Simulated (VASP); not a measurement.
# A VASP study of W (Tungsten) (LDA): structure first, properties next

What structure and properties does LDA give W (Tungsten), and how near are they to the measured ones? The steps: full relaxation (LDA), second relaxation, density, ELF and potential (LDA), band structure (LDA), density of states (LDA), volume scan with LDA, fit for LDA, elastic constants (LDA), core-level energies (LDA) and bands along the symmetry lines (LDA + SOC). The start is a cell from a database of measured crystal structures.

Method: LDA; plane waves and PAW (W), in the first sound run; inputs show where later runs differ, in VASP 6.6.1.

Experimental background.

“Alloying Effects on the Microstructure and Properties of Laser Additively Manufactured Tungsten Materials” (2023, arxiv:2311.02034) reports for W, body-centred cubic, by synchrotron XRD, Rietveld refinement (as-printed pure W, laser powder bed fusion): lattice constant a (a of BCC W) 3.16047 ± 6e-05 Å [as-printed laser additively manufactured sample, below full density, with slight …].

**1. The starting structure**

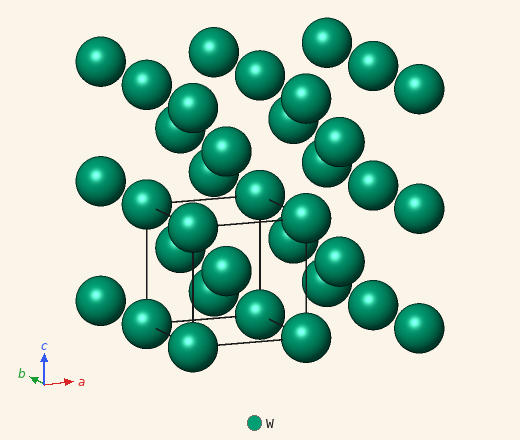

The cell as given, slightly off an axis (tungsten teal). 2×2×2 cells are drawn. This picture shows the conventional cell, with its axes. Some periodic images of atoms are drawn too.

**2. Full relaxation (LDA)**

The start need not lie at this functional's minimum. ISIF = 3 frees volume, shape and positions, and EDIFFG sets the threshold on forces and stress at which the search stops. LDA, the lowest rung, knows the local density alone.

INCAR

```
SYSTEM = W
PREC = Accurate
ENCUT = 400
EDIFF = 1E-06
NELM = 100
ISMEAR = 1
SIGMA = 0.2
LREAL = .FALSE.
ALGO = Normal
GGA = CA
NBANDS = 9
LORBIT = 11
LWAVE = .FALSE.
LCHARG = .FALSE.
KPAR = 2
IBRION = 2
NSW = 60
ISIF = 3
EDIFFG = -0.01
```

POSCAR

```
W
1.0
   -1.5823450000      1.5823450000      1.5823450000
    1.5823450000     -1.5823450000      1.5823450000
    1.5823450000      1.5823450000     -1.5823450000
W
1
Direct
    0.0000000000      0.0000000000      0.0000000000
```

KPOINTS

```
Automatic mesh
0
Gamma
10 10 10
0 0 0
```

The projector-augmented-wave data sets are W (LDA family, release 64).

Launch:

```sh
$ mpirun -np 2 vasp_std
```

The program printed:

```text
[banner, memory and clock lines left out]
running    2 mpi-ranks, on    1 nodes
 distrk:  each k-point on    1 cores,    2 groups
 distr:  one band on    1 cores,    1 groups

 POSCAR found type information on POSCAR W
 POSCAR found :  1 types and       1 ions
 LDA part: xc-table for (Slater(with rela. corr.)+CA(PZ))
 , standard interpolation
 POSCAR, INCAR and KPOINTS ok, starting setup
 FFT: planning ... GRIDC
 FFT: planning ... GRID_SOFT
 FFT: planning ... GRID
 WAVECAR not read
 entering main loop
       N       E                     dE             d eps       ncg     rms          rms(c)
DAV:   1     0.174526678172E+01    0.17453E+01   -0.26053E+03   846   0.460E+02
DAV:   2    -0.145586837000E+02   -0.16304E+02   -0.15487E+02  1019   0.110E+02
DAV:   3    -0.149129432476E+02   -0.35426E+00   -0.35369E+00   953   0.129E+01
DAV:   4    -0.149138247364E+02   -0.88149E-03   -0.88146E-03   937   0.716E-01
DAV:   5    -0.149138259737E+02   -0.12373E-05   -0.12368E-05   961   0.243E-02    0.204E+01
DAV:   6    -0.143797445208E+02    0.53408E+00   -0.41545E-01   902   0.406E+00    0.962E+00
DAV:   7    -0.141827890196E+02    0.19696E+00   -0.42865E-01   926   0.396E+00    0.292E-01
DAV:   8    -0.141797694935E+02    0.30195E-02   -0.27715E-03   901   0.388E-01    0.861E-02
DAV:   9    -0.141795314021E+02    0.23809E-03   -0.13881E-04   960   0.587E-02    0.154E-02
DAV:  10    -0.141795339559E+02   -0.25538E-05   -0.74392E-06   945   0.175E-02    0.164E-02
DAV:  11    -0.141795339464E+02    0.94384E-08   -0.34792E-07   469   0.525E-03
   1 F= -.14179534E+02 E0= -.14179575E+02  d E =-.141795E+02
 curvature:   0.00 expect dE= 0.000E+00 dE for cont linesearch  0.000E+00
 trial: gam= 0.00000 g(F)=  0.412E-65 g(S)=  0.159E+00 ort = 0.000E+00 (trialstep = 0.100E+01)
 search vector abs. value=  0.159E+00
 bond charge predicted
       N       E                     dE             d eps       ncg     rms          rms(c)
DAV:   1    -0.140672204779E+02    0.11231E+00   -0.84048E+00   857   0.220E+01    0.907E+00
DAV:   2    -0.139578148037E+02    0.10941E+00   -0.84041E-02   922   0.212E+00    0.405E+00
DAV:   3    -0.139189126595E+02    0.38902E-01   -0.79782E-02  1010   0.182E+00    0.188E-01
DAV:   4    -0.139193777667E+02   -0.46511E-03   -0.60237E-04   935   0.174E-01    0.674E-02
DAV:   5    -0.139196800021E+02   -0.30224E-03   -0.63441E-04   975   0.130E-01    0.252E-02
DAV:   6    -0.139196758546E+02    0.41474E-05   -0.93787E-06   912   0.202E-02    0.143E-02
DAV:   7    -0.139196761843E+02   -0.32971E-06   -0.89653E-07   489   0.889E-03
   2 F= -.13919676E+02 E0= -.13919235E+02  d E =0.259858E+00
[...]
3 F= -.14196718E+02 E0= -.14196885E+02  d E =-.171838E-01
[...]
4 F= -.14196803E+02 E0= -.14196983E+02  d E =-.172690E-01
 curvature:  -0.09 expect dE=-0.181E-05 dE for cont linesearch -0.181E-05
 ZBRENT: interpolating
 opt :   0.2149  next Energy=   -14.196805 (dE=-0.173E-01)
 bond charge predicted
       N       E                     dE             d eps       ncg     rms          rms(c)
DAV:   1    -0.141968063054E+02   -0.33112E-05   -0.14238E-04   857   0.861E-02    0.365E-02
DAV:   2    -0.141968042627E+02    0.20427E-05   -0.19798E-06   754   0.109E-02    0.148E-02
DAV:   3    -0.141968035806E+02    0.68211E-06   -0.15009E-06   431   0.754E-03
   5 F= -.14196804E+02 E0= -.14196988E+02  d E =-.172696E-01
 curvature:  -0.11 expect dE=-0.129E-05 dE for cont linesearch -0.129E-05
 trial: gam= 0.00000 g(F)=  0.376E-63 g(S)=  0.122E-04 ort =-0.139E-02 (trialstep = 0.843E+00)
 search vector abs. value=  0.122E-04
 reached required accuracy - stopping structural energy minimisation
```

The job ended after 4.2 s (2 MPI ranks of Intel Xeon 6975P-C (Granite Rapids), shared host; peak memory 0.23 GiB; 7.1 s of CPU time).

The logs omit lines about the potential files and the build; timing stands in the text.

From OUTCAR (step 2):

```text
ion  position               nearest neighbor table
   1  0.000  0.000  0.000-

  LATTYP: Found a body centered cubic cell.
 ALAT       =     3.1646900000

 Subroutine GETGRP returns: Found 48 space group operations
 (whereof 48 operations were pure point group operations)

The static configuration has the point symmetry O_h .

 Found     47 irreducible k-points:

   k-points           NKPTS =     47   k-points in BZ     NKDIM =     47   number of bands    NBANDS=      9

   dimension x,y,z NGX =    18 NGY =   18 NGZ =   18
   dimension x,y,z NGXF=    36 NGYF=   36 NGZF=   36

   ENCUT  =  400.0 eV  29.40 Ry    5.42 a.u.   4.47  4.47  4.47*2*pi/ulx,y,z

   NELECT =       6.0000    total number of electrons

 k-points in reciprocal lattice and weights: Automatic mesh
   0.00000000  0.00000000  0.00000000       0.001
   0.10000000  0.00000000  0.00000000       0.012
   0.20000000  0.00000000  0.00000000       0.012
   0.30000000  0.00000000  0.00000000       0.012
   0.40000000  0.00000000  0.00000000       0.012
   0.50000000  0.00000000  0.00000000       0.006
   0.10000000  0.10000000  0.00000000       0.024
   0.20000000  0.10000000  0.00000000       0.048
   0.30000000  0.10000000  0.00000000       0.048
[...]
0.50000000  0.50000000  0.40000000       0.012
   0.50000000  0.50000000  0.50000000       0.001

 average (electrostatic) potential at core
       1 -37.7701

 E-fermi :   8.2980

 k-point     1 :       0.0000    0.0000    0.0000
  band No.  band energies     occupation
      1      -1.5310      2.00000
      2       6.8370      2.00000
      3       6.8370      2.00000
      4       6.8370      2.00000
      5      10.4259     -0.00000
      6      10.4259     -0.00000
      7      23.5712      0.00000
      8      23.5712      0.00000
      9      23.5712      0.00000

 k-point     2 :       0.1000    0.0000    0.0000
  band No.  band energies     occupation
      1      -1.0475      2.00000
      2       6.5450      2.00000
      3       6.7590      2.00000
      4       7.3271      2.00000
      5      10.0154     -0.00000
      6      10.4373     -0.00000
      7      23.9651      0.00000
      8      24.4139      0.00000
      9      24.7172      0.00000

 k-point     3 :       0.2000    0.0000    0.0000
  band No.  band energies     occupation
      1       0.2063      2.00000
      2       5.8596      2.00000
      3       6.3965      2.00000
      4       8.7433     -0.00720
      5       9.6836     -0.00000
      6      10.5312     -0.00000
      7      24.2802      0.00000
      8      26.1931      0.00000
    ...

  Total        0.0091699      0.0091699      0.0091699      0.0000000      0.0000000      0.0000000
  in kB        0.9579885      0.9579885      0.9579885      0.0000000      0.0000000      0.0000000
  external PRESSURE =       0.9579885 kB  Pullay stress =       0.0000000 kB

  energy-cutoff  :      400.00
  volume of cell :       15.34
      direct lattice vectors                 reciprocal lattice vectors
    -1.565137124  1.565137124  1.565137124     0.000000000  0.319460827  0.319460827
     1.565137124 -1.565137124  1.565137124     0.319460827  0.000000000  0.319460827
     1.565137124  1.565137124 -1.565137124     0.319460827  0.319460827  0.000000000

 POSITION                                       TOTAL-FORCE (eV/Angst)
 -----------------------------------------------------------------------------------
      0.00000      0.00000      0.00000         0.000000      0.000000     -0.000000
 -----------------------------------------------------------------------------------
    total drift:                                0.000000      0.000000     -0.000000

  FREE ENERGIE OF THE ION-ELECTRON SYSTEM (eV)
  ---------------------------------------------------
  free  energy   TOTEN  =       -14.1968035806 eV

  energy  without entropy=      -14.1973557349  energy(sigma->0) =      -14.19698763

 reached required accuracy - stopping structural energy minimisation

 total charge
# of ion       s       p       d       tot
------------------------------------------
    1        0.693   0.750   4.232   5.675

[... 3 further parts left out ...]
```

CONTCAR:

```
W
   1.00000000000000
    -1.5651371243823780    1.5651371243823780    1.5651371243823780
     1.5651371243823780   -1.5651371243823780    1.5651371243823780
     1.5651371243823780    1.5651371243823780   -1.5651371243823780
  W
     1
Direct
     0.0000000000000000    0.0000000000000000    0.0000000000000000
```

The k-mesh is coarse for a metal. The data set W keeps the semicore shell frozen, which is cheaper and a little less accurate. The run keeps the 48 symmetry operations of its start, so it cannot find a distortion of lower symmetry.

The steps of the relaxation:

```
step  energy less that of the first step (eV)  largest force (eV/Å)  pressure (GPa)  volume (Å³)
   1                                   0.0000                0.0000          -10.61        15.85
   2                                   0.2599                0.0000           54.68        13.56
   3                                  -0.0172                0.0000           -0.78        15.38
   4                                  -0.0173                0.0000           -0.12        15.35
   5                                  -0.0173                0.0000            0.10        15.34
```

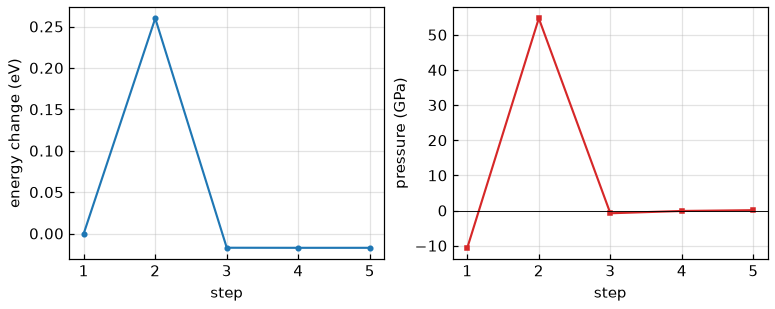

Energy and pressure along the relaxation.

```
conventional cell, symmetrised  before  after  change
                         a (Å)   3.165  3.130  -1.1 %
                         b (Å)   3.165  3.130  -1.1 %
                         c (Å)   3.165  3.130  -1.1 %
              volume (Å³/atom)   15.85  15.34  -3.2 %
```

The relaxed structure:

```xyz
1
Lattice="-1.5651 1.5651 1.5651 1.5651 -1.5651 1.5651 1.5651 1.5651 -1.5651" Properties=species:S:1:pos:R:3 pbc="T T T"
W     0.0000    0.0000    0.0000
```

Numbers from this step:

```yaml
electrons: 6
bands: 9
irreducible_k_points: 47
symmetry_operations: 48
free_energy_toten: -14.20 eV
energy_at_zero_smearing: -14.20 eV
fermi_energy: 8.298 eV
pressure: 0.09580 GPa
metallic: yes
scf_cycles_over_all_ionic_steps: 31
```

It ends with forces that vanish by symmetry and a pressure of 0.10 GPa. The volume lies -3.2 % from that of the database's start, which holds the thermal and zero-point expansion of its experiment. LDA is known to overbind.

**3. Second relaxation**

The basis stayed that of the start cell while the cell moved. A rerun from the cell reached resets it; the error of the finite cutoff stays.

INCAR is that of step 2.

POSCAR

```
W
1.0
   -1.5651371244      1.5651371244      1.5651371244
    1.5651371244     -1.5651371244      1.5651371244
    1.5651371244      1.5651371244     -1.5651371244
W
1
Direct
    0.0000000000      0.0000000000      0.0000000000
```

KPOINTS is that of step 2.

Launch:

```sh
$ mpirun -np 2 vasp_std
```

The program printed:

```text
[... set-up lines as in an earlier step ...]
 entering main loop
       N       E                     dE             d eps       ncg     rms          rms(c)
DAV:   1     0.991563532423E+00    0.99156E+00   -0.25885E+03   854   0.458E+02
DAV:   2    -0.146749731712E+02   -0.15667E+02   -0.15290E+02  1054   0.111E+02
DAV:   3    -0.149027467669E+02   -0.22777E+00   -0.22721E+00   970   0.108E+01
DAV:   4    -0.149032024073E+02   -0.45564E-03   -0.45562E-03   985   0.469E-01
DAV:   5    -0.149032030654E+02   -0.65811E-06   -0.65776E-06   921   0.170E-02    0.214E+01
DAV:   6    -0.143969481265E+02    0.50625E+00   -0.36241E-01   907   0.384E+00    0.104E+01
DAV:   7    -0.141997379962E+02    0.19721E+00   -0.40417E-01   921   0.389E+00    0.277E-01
DAV:   8    -0.141969721735E+02    0.27658E-02   -0.26520E-03   914   0.398E-01    0.916E-02
DAV:   9    -0.141966481090E+02    0.32406E-03   -0.17404E-04   992   0.597E-02    0.199E-02
DAV:  10    -0.141966501545E+02   -0.20455E-05   -0.10900E-05   943   0.225E-02    0.182E-02
DAV:  11    -0.141966502818E+02   -0.12726E-06   -0.34883E-07   473   0.583E-03
   1 F= -.14196650E+02 E0= -.14196835E+02  d E =-.141967E+02
 curvature:   0.00 expect dE= 0.000E+00 dE for cont linesearch  0.000E+00
 trial: gam= 0.00000 g(F)=  0.174E-64 g(S)=  0.771E-05 ort = 0.000E+00 (trialstep = 0.100E+01)
 search vector abs. value=  0.771E-05
 reached required accuracy - stopping structural energy minimisation
```

It took 1.6 s on 2 MPI ranks; peak memory 0.21 GiB; 2.1 s of CPU time.

OUTCAR, selected parts (step 3):

```text
  LATTYP: Found a body centered cubic cell.
 ALAT       =     3.1302742488

The static configuration has the point symmetry O_h .

 Found     47 irreducible k-points:

   ENCUT  =  400.0 eV  29.40 Ry    5.42 a.u.   4.42  4.42  4.42*2*pi/ulx,y,z

   NELECT =       6.0000    total number of electrons

 E-fermi :   8.2979

 k-point     1 :       0.0000    0.0000    0.0000
  band No.  band energies     occupation
      1      -1.5309      2.00000
      2       6.8369      2.00000
      3       6.8369      2.00000
      4       6.8369      2.00000
      5      10.4258     -0.00000
      6      10.4258     -0.00000
      7      23.5712      0.00000
      8      23.5712      0.00000
      9      23.5712      0.00000

 k-point     2 :       0.1000    0.0000    0.0000
  band No.  band energies     occupation
      1      -1.0474      2.00000
      2       6.5450      2.00000
      3       6.7589      2.00000
      4       7.3271      2.00000
      5      10.0154     -0.00000
      6      10.4373     -0.00000
      7      23.9652      0.00000
      8      24.4140      0.00000
      9      24.7172      0.00000

  Total        0.0072977      0.0072977      0.0072977      0.0000000      0.0000000     -0.0000000
  in kB        0.7623914      0.7623914      0.7623914      0.0000000      0.0000000     -0.0000000
  external PRESSURE =       0.7623914 kB  Pullay stress =       0.0000000 kB

 POSITION                                       TOTAL-FORCE (eV/Angst)
 -----------------------------------------------------------------------------------
      0.00000      0.00000      0.00000        -0.000000      0.000000     -0.000000
 -----------------------------------------------------------------------------------
    total drift:                               -0.000000      0.000000      0.000000

  FREE ENERGIE OF THE ION-ELECTRON SYSTEM (eV)
  ---------------------------------------------------
  free  energy   TOTEN  =       -14.1966502818 eV

  energy  without entropy=      -14.1972036367  energy(sigma->0) =      -14.19683473

[... 7 parts as in an earlier step ...]

[... 6 further parts left out ...]
```

CONTCAR:

```
W
   1.00000000000000
    -1.5651371244000001    1.5651371244000001    1.5651371244000001
     1.5651371244000001   -1.5651371244000001    1.5651371244000001
     1.5651371244000001    1.5651371244000001   -1.5651371244000001
  W
     1
Direct
     0.0000000000000000    0.0000000000000000    0.0000000000000000
```

Little changed from the start: no atom moved by 0.005 Å and no cell edge by 0.1 %.

This step gave:

- pressure: 0.07624 GPa
- SCF cycles over all ionic steps: 11

It ends with forces that vanish by symmetry and a pressure of 0.08 GPa. The volume moved by under 0.01 %: the run met its threshold at the first step.

(Continued in part 2 of 4.)

[Lines on the potential files, build, host, timing and source positions are cut from VASP's logs without a mark.]

[Logs are printed without paths, hosts, clocks, repeated set-up lines and the standing remarks that a program may print on its own settings, such as how far it seeks lower states.]

[Hosts, paths, dates, database ids (printed as entryN), source tags and the programs' standing remarks are cut or masked in the printed files.]

[A measured line is paired with the nearest computed mode of its activity, which favours agreement.]

[In band tables of VASP the shares of atoms and orbitals are scaled to a sum of 1 inside the atoms' spheres.]
